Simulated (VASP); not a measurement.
# Bi2S3 (Bismuthinite): structure and properties in VASP, part 3 of 5

Wanted: the relaxed cell of Bi2S3 (Bismuthinite) and its properties. The start is a cell from a database of measured crystal structures.

VASP 6.6.1, plane waves and PAW; the level of theory is named at each step.

So far, gap on the k-mesh (eV): step 2 (relaxing cell and atoms (optB86b-vdW)) 1.27. The relaxed cell has a, b, c = 11.267, 3.993, 11.041 Å (conventional setting).

### 4. Bands along the symmetry lines (optB86b-vdW)

Level of this step: optB86b-vdW; plane waves and PAW (Bi_d, S) (VASP).

Levels along the symmetry lines show where the bands peak and cross; KPOINTS_OPT computes them in the converged potential.

Contents of INCAR:

```
SYSTEM = Bi2S3
PREC = Accurate
ENCUT = 400
EDIFF = 1E-06
NELM = 100
ISMEAR = 0
SIGMA = 0.05
LREAL = .FALSE.
ALGO = Normal
GGA = MK
AGGAC = 0
LUSE_VDW = .TRUE.
PARAM1 = 0.1234
PARAM2 = 1
LASPH = .TRUE.
NBANDS = 143
LORBIT = 11
LWAVE = .FALSE.
LCHARG = .FALSE.
KPAR = 2
NCORE = 4
```

Contents of POSCAR:

```
Bi2S3
1.0
   11.2670334056      0.0000000000      0.0000000000
    0.0000000000      3.9934756323      0.0000000000
    0.0000000000      0.0000000000     11.0408940937
Bi S
8 12
Direct
    0.5079666653      0.2500000000      0.1746960804
    0.9920333347      0.7500000000      0.6746960804
    0.0079666653      0.2500000000      0.3253039196
    0.4920333347      0.7500000000      0.8253039196
    0.6647133018      0.7500000000      0.4674614958
    0.8352866982      0.2500000000      0.9674614958
    0.1647133018      0.7500000000      0.0325385042
    0.3352866982      0.2500000000      0.5325385042
    0.6227484775      0.7500000000      0.0569125852
    0.8772515225      0.2500000000      0.5569125852
    0.1227484775      0.7500000000      0.4430874148
    0.3772515225      0.2500000000      0.9430874148
    0.7174425247      0.2500000000      0.3044650375
    0.7825574753      0.7500000000      0.8044650375
    0.2174425247      0.2500000000      0.1955349625
    0.2825574753      0.7500000000      0.6955349625
    0.4499823111      0.7500000000      0.3704192596
    0.0500176889      0.2500000000      0.8704192596
    0.9499823111      0.7500000000      0.1295807404
    0.5500176889      0.2500000000      0.6295807404
```

Contents of KPOINTS:

```
Automatic mesh
0
Gamma
2 6 2
0 0 0
```

Contents of KPOINTS_OPT:

```
Line mode
12
Line-mode
Reciprocal
  0.00000000   0.00000000   0.00000000 GAMMA
  0.00000000   0.50000000   0.00000000 X

  0.00000000   0.50000000   0.00000000 X
  0.00000000   0.50000000   0.50000000 S

  0.00000000   0.50000000   0.50000000 S
  0.00000000   0.00000000   0.50000000 Y

  0.00000000   0.00000000   0.50000000 Y
  0.00000000   0.00000000   0.00000000 GAMMA

  0.00000000   0.00000000   0.00000000 GAMMA
  0.50000000   0.00000000   0.00000000 Z

  0.50000000   0.00000000   0.00000000 Z
  0.50000000   0.50000000   0.00000000 U

  0.50000000   0.50000000   0.00000000 U
  0.50000000   0.50000000   0.50000000 R

  0.50000000   0.50000000   0.50000000 R
  0.50000000   0.00000000   0.50000000 T

  0.50000000   0.00000000   0.50000000 T
  0.50000000   0.00000000   0.00000000 Z

  0.00000000   0.00000000   0.50000000 Y
  0.50000000   0.00000000   0.50000000 T

  0.50000000   0.50000000   0.00000000 U
  0.00000000   0.50000000   0.00000000 X

  0.00000000   0.50000000   0.50000000 S
  0.50000000   0.50000000   0.50000000 R
```

PAW data sets: Bi_d and S (PBE family, release 64).

Run with:

```sh
mpirun -np 8 vasp_std
```

The program printed:

```text
[banner, memory and clock lines left out]
running    8 mpi-ranks, on    1 nodes
 distrk:  each k-point on    4 cores,    2 groups
 distr:  one band on    4 cores,    1 groups

 POSCAR found type information on POSCAR BiS
 POSCAR found :  2 types and      20 ions
 [... a notice as in an earlier step ...]

 [... a notice as in an earlier step ...]

 [... a notice as in an earlier step ...]

 LDA part: xc-table for (Slater+PW92), standard interpolation
 POSCAR, INCAR and KPOINTS ok, starting setup
 FFT: planning ... GRIDC
 FFT: planning ... GRID_SOFT
 FFT: planning ... GRID
 WAVECAR not read
 entering main loop
       N       E                     dE             d eps       ncg     rms          rms(c)
DAV:   1     0.202273573291E+04    0.20227E+04   -0.74204E+04  4584   0.122E+03
DAV:   2     0.273280091084E+03   -0.17495E+04   -0.16425E+04  4736   0.348E+02
DAV:   3    -0.286083864976E+02   -0.30189E+03   -0.28354E+03  5505   0.165E+02
DAV:   4    -0.498059924555E+02   -0.21198E+02   -0.20796E+02  5488   0.440E+01
DAV:   5    -0.507574101695E+02   -0.95142E+00   -0.94982E+00  5768   0.905E+00    0.163E+01
DAV:   6    -0.449608444612E+02    0.57966E+01   -0.77702E+00  6097   0.893E+00    0.113E+01
DAV:   7    -0.450993450205E+02   -0.13850E+00   -0.27327E+00  5592   0.296E+00    0.691E+00
DAV:   8    -0.451270673263E+02   -0.27722E-01   -0.27800E-01  6025   0.213E+00    0.821E-01
DAV:   9    -0.451040255501E+02    0.23042E-01   -0.52755E-02  5848   0.956E-01    0.396E-01
DAV:  10    -0.451053949741E+02   -0.13694E-02   -0.95684E-03  5712   0.216E-01    0.160E-01
DAV:  11    -0.451057953371E+02   -0.40036E-03   -0.82633E-04  6280   0.731E-02    0.101E-01
DAV:  12    -0.451058580373E+02   -0.62700E-04   -0.11239E-04  6120   0.246E-02    0.292E-02
DAV:  13    -0.451058682066E+02   -0.10169E-04   -0.18271E-05  5120   0.144E-02    0.207E-02
DAV:  14    -0.451058694461E+02   -0.12394E-05   -0.23805E-06  4392   0.451E-03    0.585E-03
DAV:  15    -0.451058695669E+02   -0.12085E-06   -0.14896E-06  3664   0.508E-03
   1 F= -.45105870E+02 E0= -.45105870E+02  d E =-.361511E-16
 Start KPOINTS_OPT (optional k-point list driver)
k-point batch [1-16\144]
       N       E                     dE             ncg
DAV:   1     0.110296489064E+05   -0.38557E+05     4624
DAV:   2    -0.169747199241E+05   -0.28004E+05     4760
DAV:   3    -0.217349864026E+05   -0.47603E+04     5440
DAV:   4    -0.220619444348E+05   -0.32696E+03     5384
DAV:   5    -0.220760514461E+05   -0.14107E+02     5712
DAV:   6    -0.220766558396E+05   -0.60439E+00     6728
DAV:   7    -0.220766644758E+05   -0.86361E-02     6480
DAV:   8    -0.220766647456E+05   -0.26976E-03     6840
DAV:   9    -0.220766647500E+05   -0.44679E-05     4488
DAV:  10    -0.220766647505E+05   -0.43886E-06     3264
[...]
k-point batch [129-144\144]
       N       E                     dE             ncg
DAV:   1     0.105754144985E+05   -0.67732E+05     4592
DAV:   2    -0.173768679234E+05   -0.27952E+05     4824
DAV:   3    -0.220085630667E+05   -0.46317E+04     5400
DAV:   4    -0.223122458536E+05   -0.30368E+03     5376
DAV:   5    -0.223254512013E+05   -0.13205E+02     5832
DAV:   6    -0.223260293583E+05   -0.57816E+00     6600
DAV:   7    -0.223260390246E+05   -0.96662E-02     6568
DAV:   8    -0.223260392890E+05   -0.26441E-03     6664
DAV:   9    -0.223260392942E+05   -0.52086E-05     4496
DAV:  10    -0.223260392946E+05   -0.44168E-06     3224
```

The job ended after 20 min (8 MPI ranks of AMD EPYC 7R43, shared host; peak memory 4.1 GiB).

OUTCAR, selected parts (step 4):

```text
 Found     16 irreducible k-points:

   k-points           NKPTS =     16   k-points in BZ     NKDIM =     16   number of bands    NBANDS=    143

   NELECT =     192.0000    total number of electrons

 E-fermi :   5.5450

 k-point     4 :       0.5000    0.1667    0.0000
  band No.  band energies     occupation
    ...
     92       4.7242      2.00000
     93       4.9097      2.00000
     94       4.9097      2.00000
     95       4.9819      2.00000
     96       4.9819      2.00000
     97       7.0736      0.00000
     98       7.0736      0.00000
     99       7.5774      0.00000
    100       7.5774      0.00000
    101       7.9212      0.00000
    ...

Total vdW correction in eV:     30.5521282

  Total       -0.0593265      0.0295220      0.0127286      0.0000000      0.0000000      0.0000000
  in kB       -0.1913350      0.0952120      0.0410512      0.0000000      0.0000000      0.0000000
  external PRESSURE =      -0.0183573 kB  Pullay stress =       0.0000000 kB

 POSITION                                       TOTAL-FORCE (eV/Angst)
 -----------------------------------------------------------------------------------
      5.72328      0.99837      1.92880        -0.007706     -0.000000     -0.003565
     11.17727      2.99511      7.44925         0.007706     -0.000000     -0.003565
      0.08976      0.99837      3.59165        -0.007706      0.000000      0.003565
      5.54376      2.99511      9.11209         0.007706      0.000000      0.003565
      7.48935      2.99511      5.16119        -0.008380     -0.000000     -0.001071
      9.41120      0.99837     10.68164         0.008380     -0.000000     -0.001071
      1.85583      2.99511      0.35925        -0.008380      0.000000      0.001071
      3.77769      0.99837      5.87970         0.008380      0.000000      0.001071
      7.01653      2.99511      0.62837         0.000567     -0.000000     -0.001392
      9.88402      0.99837      6.14881        -0.000567     -0.000000     -0.001392
      1.38301      2.99511      4.89208         0.000567      0.000000      0.001392
      4.25051      0.99837     10.41253        -0.000567     -0.000000      0.001392
      8.08345      0.99837      3.36157         0.000441      0.000000      0.003386
      8.81710      2.99511      8.88201        -0.000441      0.000000      0.003386
      2.44993      0.99837      2.15888         0.000441     -0.000000     -0.003386
      3.18358      2.99511      7.67933        -0.000441     -0.000000     -0.003386
      5.06997      2.99511      4.08976         0.002410     -0.000000     -0.003202
      0.56355      0.99837      9.61021        -0.002410     -0.000000     -0.003202
     10.70348      2.99511      1.43069         0.002410     -0.000000      0.003202
      6.19707      0.99837      6.95113        -0.002410     -0.000000      0.003202
 -----------------------------------------------------------------------------------
    total drift:                               -0.000000     -0.000000      0.000000

  FREE ENERGIE OF THE ION-ELECTRON SYSTEM (eV)
  ---------------------------------------------------
  free  energy   TOTEN  =       -45.1058695669 eV

  energy  without entropy=      -45.1058695669  energy(sigma->0) =      -45.10586957

Total vdW correction in eV:     30.5521313

[... 14 parts as in an earlier step ...]

[... 1 further part left out ...]
```

Spin-orbit coupling is off here; with elements this heavy it splits and shifts levels by tenths of an eV or more.

Numbers from this step:

| Quantity | Value |
| --- | --- |
| bands | 143 |
| Fermi energy | 5.545 eV |
| pressure | -0.001836 GPa |
| least gap on mesh and path | 1.231 eV |
| least direct gap on mesh and path | 1.296 eV |
| valence top at k | 0.3182, 0, 0 |
| least direct gap at k | 0, 0, 0.1364 |

The electronic bands at the labelled points (eV, zero at the valence-band top; v1 is the highest filled band, c1 the lowest empty one):

```
    point     v4     v3     v2     v1    c1    c2    c3    c4
        Γ  -0.24  -0.21  -0.21  -0.11  1.23  1.71  1.79  2.16
        X  -0.53  -0.53  -0.25  -0.25  2.11  2.11  2.22  2.22
        S  -0.57  -0.57  -0.39  -0.39  1.86  1.86  2.15  2.15
        Y  -0.38  -0.38  -0.15  -0.15  1.53  1.53  2.29  2.29
        Γ  -0.24  -0.21  -0.21  -0.11  1.23  1.71  1.79  2.16
        Z  -0.33  -0.33  -0.04  -0.04  1.69  1.69  1.82  1.82
        U  -0.35  -0.35  -0.35  -0.35  2.33  2.33  2.33  2.33
        R  -0.65  -0.65  -0.65  -0.65  2.12  2.12  2.12  2.12
        T  -0.23  -0.23  -0.23  -0.23  1.65  1.65  2.21  2.21
        Z  -0.33  -0.33  -0.04  -0.04  1.69  1.69  1.82  1.82
jump to Y  -0.38  -0.38  -0.15  -0.15  1.53  1.53  2.29  2.29
        T  -0.23  -0.23  -0.23  -0.23  1.65  1.65  2.21  2.21
jump to U  -0.35  -0.35  -0.35  -0.35  2.33  2.33  2.33  2.33
        X  -0.53  -0.53  -0.25  -0.25  2.11  2.11  2.22  2.22
jump to S  -0.57  -0.57  -0.39  -0.39  1.86  1.86  2.15  2.15
        R  -0.65  -0.65  -0.65  -0.65  2.12  2.12  2.12  2.12
```

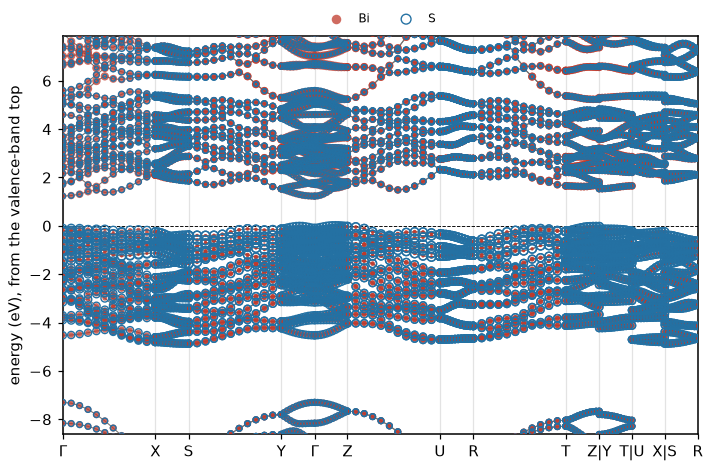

Electronic bands along the path; dots are coloured as in the legend, and their area grows with the weight.

The path lowers the gap by 0.04 eV against the mesh alone, so a band edge lies off the mesh.

### 5. Total and projected DOS (optB86b-vdW)

Here the states are counted by energy and projected on the atoms. The mesh is finer than in the run before.

INCAR, as its differences from that of step 4:

```diff
@@ -5,3 +5,3 @@
 NELM = 100
-ISMEAR = 0
+ISMEAR = -5
 SIGMA = 0.05
@@ -19,3 +19,3 @@
 LCHARG = .FALSE.
-KPAR = 2
-NCORE = 4
+KPAR = 8
+NEDOS = 2001
```

POSCAR is that of step 4.

Contents of KPOINTS:

```
Automatic mesh
0
Gamma
3 8 3
0 0 0
```

Run with:

```sh
mpirun -np 8 vasp_std
```

The program printed:

```text
[banner, memory and clock lines left out]
running    8 mpi-ranks, on    1 nodes
 distrk:  each k-point on    1 cores,    8 groups
 distr:  one band on    1 cores,    1 groups

 POSCAR found type information on POSCAR BiS
 POSCAR found :  2 types and      20 ions
|                                                                             |
|           W    W    AA    RRRRR   N    N  II  N    N   GGGG   !!!           |
|           W    W   A  A   R    R  NN   N  II  NN   N  G    G  !!!           |
|           W    W  A    A  R    R  N N  N  II  N N  N  G       !!!           |
|           W WW W  AAAAAA  RRRRR   N  N N  II  N  N N  G  GGG   !            |
|           WW  WW  A    A  R   R   N   NN  II  N   NN  G    G                |
|           W    W  A    A  R    R  N    N  II  N    N   GGGG   !!!           |
|                                                                             |
|     For optimal performance we recommend to set                             |
|       NCORE = 2 up to number-of-cores-per-socket                            |
|     NCORE specifies how many cores store one orbital (NPAR=cpu/NCORE).      |
|     This setting can greatly improve the performance of VASP for DFT.       |
|     The default, NCORE=1 might be grossly inefficient on modern             |
|     multi-core architectures or massively parallel machines. Do your        |
|     Unfortunately you need to use the default for GW and RPA                |
|     calculations (for HF NCORE is supported but not extensively tested      |
|     yet).                                                                   |
|                                                                             |

 [... a notice as in an earlier step ...]

 [... a notice as in an earlier step ...]

 [... a notice as in an earlier step ...]

 LDA part: xc-table for (Slater+PW92), standard interpolation
 POSCAR, INCAR and KPOINTS ok, starting setup
 FFT: planning ... GRIDC
 FFT: planning ... GRID_SOFT
 FFT: planning ... GRID
 WAVECAR not read
 entering main loop
       N       E                     dE             d eps       ncg     rms          rms(c)
DAV:   1     0.201976385947E+04    0.20198E+04   -0.74257E+04  5752   0.122E+03
DAV:   2     0.274006161839E+03   -0.17458E+04   -0.16405E+04  5912   0.347E+02
DAV:   3    -0.283501346594E+02   -0.30236E+03   -0.28328E+03  6788   0.165E+02
DAV:   4    -0.497973095583E+02   -0.21447E+02   -0.21034E+02  6776   0.442E+01
DAV:   5    -0.507566812031E+02   -0.95937E+00   -0.95761E+00  7240   0.911E+00    0.163E+01
DAV:   6    -0.449635132598E+02    0.57932E+01   -0.77766E+00  7632   0.895E+00    0.113E+01
DAV:   7    -0.451015483899E+02   -0.13804E+00   -0.27308E+00  6984   0.296E+00    0.688E+00
DAV:   8    -0.451288640309E+02   -0.27316E-01   -0.27679E-01  7505   0.213E+00    0.807E-01
DAV:   9    -0.451063103823E+02    0.22554E-01   -0.51914E-02  7328   0.949E-01    0.403E-01
DAV:  10    -0.451076547292E+02   -0.13443E-02   -0.94532E-03  7066   0.214E-01    0.166E-01
DAV:  11    -0.451080549962E+02   -0.40027E-03   -0.82513E-04  7928   0.730E-02    0.999E-02
DAV:  12    -0.451081183514E+02   -0.63355E-04   -0.11198E-04  7552   0.250E-02    0.306E-02
DAV:  13    -0.451081288661E+02   -0.10515E-04   -0.20094E-05  6368   0.151E-02    0.207E-02
DAV:  14    -0.451081301191E+02   -0.12530E-05   -0.26658E-06  5768   0.474E-03    0.600E-03
DAV:  15    -0.451081302486E+02   -0.12954E-06   -0.16673E-06  4640   0.525E-03
   1 F= -.45108130E+02 E0= -.45108130E+02  d E =0.000000E+00
```

It took 7.6 min on 8 MPI ranks; peak memory 12 GiB; 61 min of CPU time.

Parts of OUTCAR (step 5):

```text
   k-points           NKPTS =     20   k-points in BZ     NKDIM =     20   number of bands    NBANDS=    143

   NELECT =     192.0000    total number of electrons

 E-fermi :   5.3159

 k-point     1 :       0.0000    0.0000    0.0000
  band No.  band energies     occupation
    ...
     92       4.8272      2.00000
     93       5.0634      2.00000
     94       5.0938      2.00000
     95       5.0947      2.00000
     96       5.1934      2.00000
     97       6.5305      0.00000
     98       7.0148      0.00000
     99       7.0887      0.00000
    100       7.4640      0.00000
    101       7.7111      0.00000
    ...

Total vdW correction in eV:     30.5521154

  Total       -0.0996549      0.0292772      0.0780783      0.0000000      0.0000000      0.0000000
  in kB       -0.3213988      0.0944226      0.2518117      0.0000000      0.0000000      0.0000000
  external PRESSURE =       0.0082785 kB  Pullay stress =       0.0000000 kB

 POSITION                                       TOTAL-FORCE (eV/Angst)
 -----------------------------------------------------------------------------------
      5.72328      0.99837      1.92880        -0.010478      0.000000     -0.005880
     11.17727      2.99511      7.44925         0.010478     -0.000000     -0.005880
      0.08976      0.99837      3.59165        -0.010478     -0.000000      0.005880
      5.54376      2.99511      9.11209         0.010478     -0.000000      0.005880
      7.48935      2.99511      5.16119        -0.008124      0.000000      0.001617
      9.41120      0.99837     10.68164         0.008124      0.000000      0.001617
      1.85583      2.99511      0.35925        -0.008124      0.000000     -0.001617
      3.77769      0.99837      5.87970         0.008124      0.000000     -0.001617
      7.01653      2.99511      0.62837        -0.003000      0.000000     -0.001036
      9.88402      0.99837      6.14881         0.003000     -0.000000     -0.001036
      1.38301      2.99511      4.89208        -0.003000      0.000000      0.001036
      4.25051      0.99837     10.41253         0.003000      0.000000      0.001036
      8.08345      0.99837      3.36157         0.002161      0.000000      0.003589
      8.81710      2.99511      8.88201        -0.002161      0.000000      0.003589
      2.44993      0.99837      2.15888         0.002161      0.000000     -0.003589
      3.18358      2.99511      7.67933        -0.002161      0.000000     -0.003589
      5.06997      2.99511      4.08976        -0.001118      0.000000     -0.001848
      0.56355      0.99837      9.61021         0.001118      0.000000     -0.001848
     10.70348      2.99511      1.43069        -0.001118      0.000000      0.001848
      6.19707      0.99837      6.95113         0.001118      0.000000      0.001848
 -----------------------------------------------------------------------------------
    total drift:                               -0.000000     -0.000000      0.000000

  FREE ENERGIE OF THE ION-ELECTRON SYSTEM (eV)
  ---------------------------------------------------
  free  energy   TOTEN  =       -45.1081302486 eV

  energy  without entropy=      -45.1081302486  energy(sigma->0) =      -45.10813025

Total vdW correction in eV:     30.5521162

[... 7 parts as in an earlier step ...]

[... 9 further parts left out ...]
```

This step gave:

* irreducible k points: 20
* Fermi energy: 5.316 eV
* pressure: 8.28e-4 GPa
* valence top at k: 0.3333, 0, 0
* least direct gap at k: 0, 0, 0
* gap on the k-mesh: 1.231 eV

The density of states has structure finer than the step of the table below, so its rows give means over 1 eV, whole bins alone (the curve runs from -12.0 to 2.48 eV). Peaks (eV: height): total -11.5: 21.7, -11.3: 24.6, -0.8: 28.0, -0.5: 31.8; S p -3.9: 4.78, -1.9: 6.88, -0.8: 13.6, -0.5: 15.5; Bi p -3.4: 2.76, -1.9: 2.69, 1.9: 3.64, 2.3: 5.56; Bi s -11.8: 2.10, -10.2: 4.83, -9.9: 8.51, -9.5: 5.59; S s -11.5: 12.7, -11.3: 15.5, -9.9: 3.35.

States under -12.0 eV and over 2.5 eV are left out. The density of states by energy, zero at the valence-band top; means over each step; values in states/eV/cell:

```
energy (eV)   total     S p    Bi p     Bi s     S s     Bi d
        -11    6.06  0.0216  0.0952    0.243    3.76   0.0532
        -10    7.93   0.210  0.0432     4.15    1.51   0.0196
         -9    5.97   0.143  0.0563     2.93    1.46   0.0107
         -8    2.08  0.0434  0.0204     1.00   0.617   5.8e-4
         -7  0.0410  6.3e-4  1.6e-4   0.0203  0.0132        0
         -6       0       0       0        0       0        0
         -5    2.10   0.541   0.351  0.00472  0.0238  0.00785
         -4    11.3    3.17    1.76   0.0566   0.152   0.0694
         -3    14.7    4.58    2.25    0.133   0.190    0.101
         -2    16.1    5.77    2.19    0.251   0.205    0.151
         -1    20.3    9.49   0.834    0.641   0.105    0.314
          0    7.71    3.82   0.204    0.431  0.0209   0.0862
          1   0.187  0.0197  0.0610  0.00178  0.0124  0.00124
```

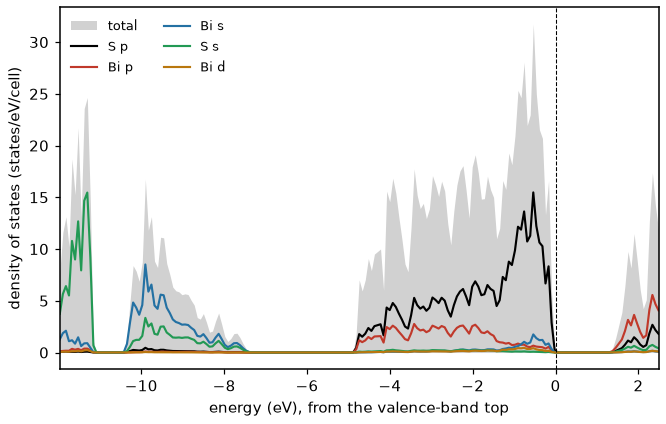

Density of states against energy.

The gap on this mesh is 1.23 eV. In the top eV of the valence band the largest shares in the PAW spheres are S p 49 %; in the lowest eV of the conduction band, Bi p 32 %, S p 12 % and S s 6 %. The rest lies in smaller channels or between the spheres.

[end of part 3 of 5]

[Lines on the potential files, build, host, timing and source positions are cut from VASP's logs without a mark.]

[Logs are printed without paths, hosts, clocks, repeated set-up lines and the standing remarks that a program may print on its own settings, such as how far it seeks lower states.]

[Hosts, paths, dates, database ids (printed as entryN), source tags and the programs' standing remarks are cut or masked in the printed files.]

[A measured line is paired with the nearest computed mode of its activity, which favours agreement.]

[In band tables of VASP the shares of atoms and orbitals are scaled to a sum of 1 inside the atoms' spheres.]
